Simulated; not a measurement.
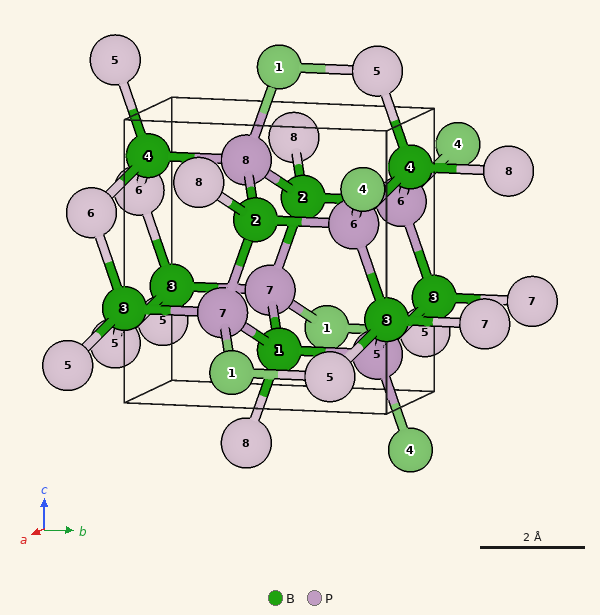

**Figure 1.** The input geometry (ball-and-stick view of the cell of the calculation, seen slightly off an axis; neighbours outside the cell are drawn fainter; atoms are numbered from 1 in the order of the input).

## Single-point calculation of BP

The run: single-point calculation of BP (8 atoms in the cell). Method and program: DFT PBE, scalar-relativistic, plane waves, PAW, no spin polarisation.

The structure derives from a Materials Project entry. It belongs to a series of runs on one base structure; here: band edges sought over the zone. Figures and captions count atoms from 1; the log counts them from 0 in places.

Input
```yaml
crystal:
  lattice:
    - [1.5998717556, -2.7710591662, 0.0]
    - [0.0, 0.0, 5.3056159577]
    - [-4.7996152666, -2.7710591662, 0.0]
  atoms:
    - { symbol: B, position: [0.5, 0.500379115, 0.1666666667] }
    - { symbol: B, position: [0.0, 0.500379115, 0.6666666667] }
    - { symbol: B, position: [1.0, 0.000379115, 0.3333333333] }
    - { symbol: B, position: [0.5, 0.000379115, 0.8333333333] }
    - { symbol: P, position: [0.5, 0.874620885, 0.1666666667] }
    - { symbol: P, position: [0.0, 0.874620885, 0.6666666667] }
    - { symbol: P, position: [1.0, 0.374620885, 0.3333333333] }
    - { symbol: P, position: [0.5, 0.374620885, 0.8333333333] }
basis:
  ecutwfc: 420
kpoints:
  mp_grid: { grid: [8, 6, 6] }
  band_path: { path: [VBM, CBM], npoints: 2 }
hamiltonian:
  xc: pbe
scf:
  occupations: { method: gaussian, width: 0.02 }
output:
  forces: true
  stress: true
  eigenvalues: true
checkpoint:
  read: start.run
  write: ck
  compress: false
  write_wavefunctions: false
  write_every: 100000
```

Machine: 1 thread of AMD EPYC (Zen 3), 176 GiB of memory available, shared host.

Run as:
```bash
dft run input.yaml --threads 1 --pin off --max-ram 2560MiB --backend cpu --events-out ev --progress --plain --runs-dir out
```

What the program printed
```
Engine: dft, x86_64-unknown-linux-gnu
Pseudopotentials: kind: paw
Pseudopotential: B, paw, valence charge 3, recommended cutoff 420 eV (normal), B.paw
Pseudopotential: P, paw, valence charge 5, recommended cutoff 420 eV (normal), P.paw
Functional definition: PBE
  parameter kappa = 0.804
  parameter beta = 0.06672455060314922
  exchange = pbe_x(kappa = kappa, mu = beta*pi^2/3)
  correlation = pbe_c(beta = beta)
Crystal: 8 atoms, lattice volume = 94.086 Å³
Basis set: ecut = 420 eV, 1841 PW (Γ), exchange–correlation on 48×72×80 points (8 copies of the dense FFT grid, shifted against one another)
Bands: 24, of which v1, the nominal top of the filled ones, is band 16 counted from 1 (15 counted from 0)
Symmetry: 8 space group operations
Space group: P63mc (ITA 186), of the structure as read, at distance tolerance 4.5e-5 Å
k-points: 80 of 288 (time reversal used)
Non-local potential: B, projectors of the file, l = 0: 2, l = 1: 2, l = 2: 1
Non-local potential: P, projectors of the file, l = 0: 2, l = 1: 2, l = 2: 2
PAW form: soft (Blöchl's): semilocal exchange-correlation on the pseudo side does not see the compensation charge
PAW one-centre angular grid: B, 110 points (default); XC on 64 Gauss nodes
PAW one-centre angular grid: P, 110 points (default); XC on 64 Gauss nodes
Initial density: read from a saved state, or passed on in memory by an earlier SCF of this step, an earlier step, the calling program or the single point that the run made first
Initial wavefunctions: pseudopotential atomic-orbital guess
Functional: x = pbe(κ = 0.804, μ = 0.2195149727645171), c = pbe(β = 0.06672455060314922)
iter 1 solved again at ethr=2.73e-7 eV; its pass at ethr=3.10e-3 eV (dr2=8.73e-5 eV) is discarded
SCF iter   1: F=—  HF=-3649.699225 eV  |F-HF|=—  |Δ(HF+E_count)|=         —  Δρ=7.29e-7  dr2=5.01e-10  ethr=2.73e-7  ⟨swp⟩=3.1  Hψ=17545  notcnv=0
eigensolver tolerance schedule: the retry pair's looser diagonalisation over-reported the residual by 174270.68 of it (diagonalisation noise at an unbounded share of the residual, at the tolerance the schedule requests for it); recorded, not acted on — ethr = c·dr2/N_el stays at c = 1.0e-1
preconditioner: auto → none  [insulator: Δε(μ)=1.132 eV  Ē_g=10.668 eV  σ=0.020 eV  W_gap=1.00  n_scr=16 (ndim 8)  ℏωp=21.7 eV  f_vac=0.000  D(μ)=0.00/eV (n_scr^D=0)  ε∞_Penn≈5.1]
SCF iter   2: F=-3649.699225 eV  HF=-3649.699225 eV  |F-HF|=5.57e-10  |Δ(HF+E_count)|=   1.68e-8  Δρ=8.53e-7  dr2=7.90e-10  ethr=1.57e-12  ⟨swp⟩=7.3  Hψ=8491  notcnv=0
SCF 1 converged in 2 iterations: F = -3649.699225 eV  dr2 = 7.90e-10
  greatest PAW one-centre occupation: 0.774 electrons in one spin orbital (limit 2), on the P atom at site 7 (counted from 0), in its partial waves of l = 0
NSCF: frozen V_eff on 64 k-points
NSCF: frozen V_eff on 64 k-points
NSCF: frozen V_eff on 64 k-points
NSCF: frozen V_eff on 64 k-points
NSCF: frozen V_eff on 27 k-points
NSCF: frozen V_eff on 30 k-points
NSCF: frozen V_eff on 18 k-points
NSCF: frozen V_eff on 18 k-points
NSCF: frozen V_eff on 18 k-points
NSCF: frozen V_eff on 18 k-points
NSCF: frozen V_eff on 3 k-points
SCF converged after 2 iterations
Free energy (F): -3649.699225 eV
Harris-Foulkes:  -3649.699225 eV  (|F-HF|=5.57e-10)
Internal energy: -3649.699225 eV  (E = F + TS)
E sigma→0 (E₀):  -3649.699225 eV
Fermi energy:    10.037522 eV
--- Per-component energies (eV) ---
  E_band       = 86.643950
  E_kinetic    = 485.470345
  E_local      = -276.123791  (includes V_loc(G=0)·N_el)
  E_nonlocal   = 179.869785
  E_hartree    = 69.872934
  E_xc         = -378.987978
  E_vxc        = -401.553062  (∫ρ·V_xc dr)
  E_paw        = -2591.774805  (= ΣΔE_a)
  E_vpaw       = -40.765248  (= ΣTr[D̂ρ^β])
  E_aug_tail   = 0.000001  (compensation charges beyond the density's cutoff)
  E_ewald      = -1138.025715
  E_smearing   = -0.000000  (= −TS)
  E_closure    = -0.000000  (closes the sum)
  Σ components = -3649.699225   (vs F -3649.699225, Δ=0.00e0)
--- Forces (eV/Å), atoms counted from 1 ---
  atom   1  B     -0.00051943    -0.00029989    -0.00087829
  atom   2  B     -0.00051943    -0.00029989    -0.00087829
  atom   3  B      0.00051943     0.00029989    -0.00087829
  atom   4  B      0.00051943     0.00029989    -0.00087829
  atom   5  P     -0.00045732    -0.00026403     0.00087660
  atom   6  P     -0.00045732    -0.00026403     0.00087660
  atom   7  P      0.00045732     0.00026403     0.00087660
  atom   8  P      0.00045732     0.00026403     0.00087660
  max |Σ_I F_I| component: 6.75e-6 eV/Å
--- Stress (GPa, compression-positive) ---
       -0.003372      -0.018799       0.000000
       -0.018799       0.018336       0.000000
        0.000000       0.000000      -0.008554
  P = ⅓ Tr σ = 0.0021 GPa (0.021 kbar)
--- Band table (eV; the first three rows and the last of 80) ---
  k-point 0: bands = ["-6.2388", "-3.1170", "-3.0332", "-1.6566", "0.1751", "0.8896", "2.2440", "3.1036", "5.1539", "5.2867", "7.3673", "7.3673", "7.4168", "9.0440", "9.4716", "9.4717", "10.6674", "12.2112", "12.2112", "12.6241", "12.6698", "13.2302", "13.9409", "14.1825"]
  k-point 1: bands = ["-6.1273", "-3.6691", "-2.9295", "-1.3643", "0.2703", "0.7256", "2.7311", "3.0315", "5.2536", "5.7564", "6.6304", "7.1220", "7.5125", "8.8571", "8.8861", "9.2568", "10.7697", "12.0970", "12.5484", "12.8384", "13.2827", "13.3091", "13.9705", "14.2509"]
  k-point 2: bands = ["-5.7949", "-4.5173", "-2.6245", "-1.5864", "0.5448", "1.0869", "2.5156", "4.3698", "5.1091", "5.5462", "6.5791", "6.6758", "7.5124", "7.7923", "8.3803", "8.7643", "11.0444", "11.7705", "13.1652", "13.2711", "13.4913", "14.0012", "14.4758", "14.5474"]
  k-point 79: bands = ["-2.2942", "-2.2942", "-2.2942", "-2.2942", "0.4906", "0.4906", "0.4906", "0.4906", "6.0505", "6.0505", "6.0505", "6.0505", "6.1627", "6.1627", "6.1627", "6.1627", "11.6428", "11.6428", "11.6428", "11.6428", "12.1802", "12.1802", "12.1802", "12.1802"]
```

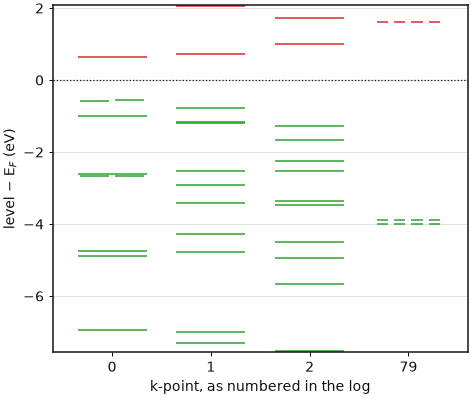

**Figure 2.** Kohn–Sham levels near the Fermi level (dotted) at the few k-points that the log prints; levels within 0.02 eV of each other stand side by side. Among these points the highest filled and lowest empty levels are 1.20 eV apart; the gap on the full mesh, 1.13 eV, has an edge at a point that isn't printed.

Key numbers

| quantity | value |
| --- | --- |
| outcome | converged |
| space group (tolerance 0.01 Å) | P6₃mc (186) |
| electrons treated | 32 |
| free energy | −3649.6992 eV |
| Fermi energy | 10.038 eV |
| gap on the k-point mesh | 1.13 eV |
| gap on the band path | 1.08 eV |
| pressure | 0.00 GPa |
| largest force (length of the vector) | 0.001 eV/Å |
| wall time | 49 s |
| peak memory | 0.46 GiB |
